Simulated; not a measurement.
# Effective band structure of LiPd₇

LiPd₇, cubic, space group Fm3̄m (No. 225), with a = 7.771 Å. The primitive cell is 8 times as large as that of a simpler lattice with one atom a cell, if the elements that take turns on its sites are counted as one. The map shows how much of each wave vector k of the small cell the states hold. For this picture levels are drawn 160 meV wide (full width at half height); dark means much weight. Computed with r²SCAN (a plane-wave cutoff of 500 eV and 8 × 8 × 8 k-points). Zero is the Fermi level. Labels are those of the small cell's zone, taken as ideal.

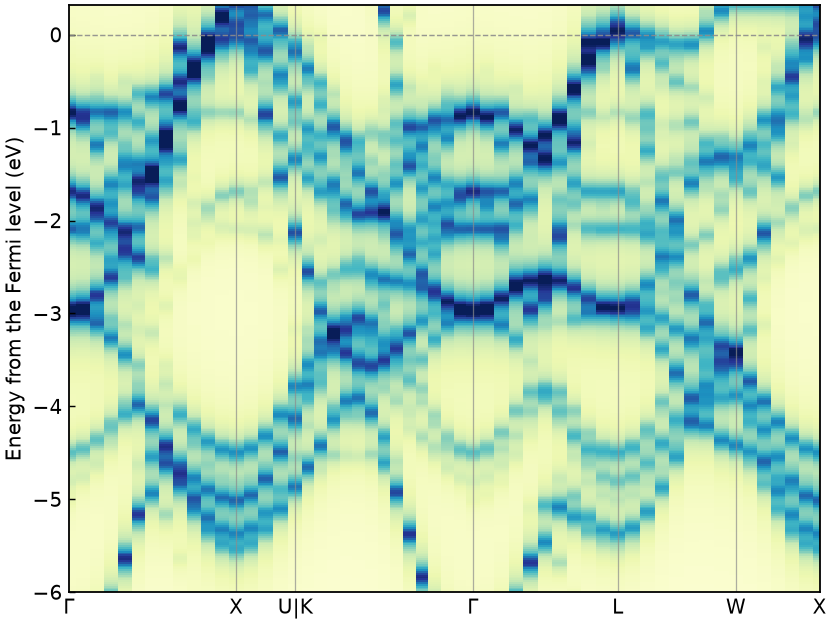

Levels that hold at least 0.8 of a state, those at one energy counted together, carry 15 % of the filled weight down to −5.0 eV, fragments under one half 62 %. So most of the filled weight in this range is shared among several levels. Deeper bands aren't counted, and may be mixed less or more.

Spin–orbit coupling is left out. Whether LiPd₇ takes this structure at room conditions isn't tested here.

Run time: 17 s on 4 threads of Intel Xeon 6975P-C (Granite Rapids), shared host (SCF, states at listed k-points, bands and DOS, r2SCAN, LiPd7, 8 atoms, k-mesh 8×8×8, cutoff 500 eV, dense mesh 12×12×12).
